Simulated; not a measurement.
# Which phonons couple to the electrons of NbC

Niobocarbide (NbC), cubic, space group Fm3̄m (No. 225); a = 4.486 Å. Computed with PBE: phonons by linear response on 4 × 4 × 4 wavevectors.

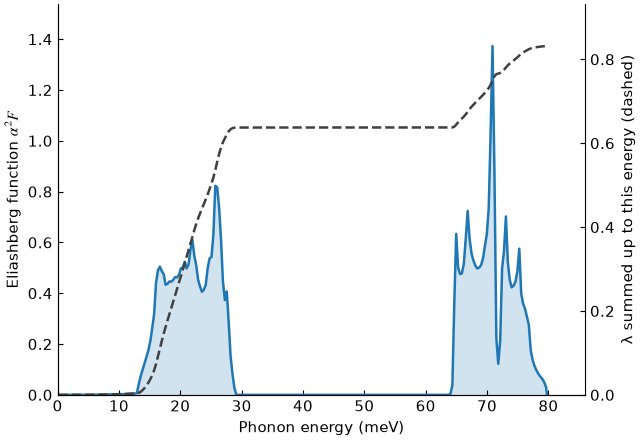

α²F counts the phonons at each energy, weighted by how strongly they scatter electrons at the Fermi level; λ is twice the integral of α²F(ω)/ω. The dashed line ends at λ = 0.83. Half of it comes from phonons under 22.8 meV, although α²F peaks at 70.9 meV: each phonon counts with one over its energy. The logarithmic mean of the phonon energies, weighted by the coupling, is 27.3 meV.

The run (DFPT phonons and electron-phonon coupling, PBE, NbC, 2 atoms, k-mesh 12×12×12, cutoff 1006.8 eV, q-mesh 4×4×4) took 3.9 min on 16 threads of Arm Neoverse V2, shared host.
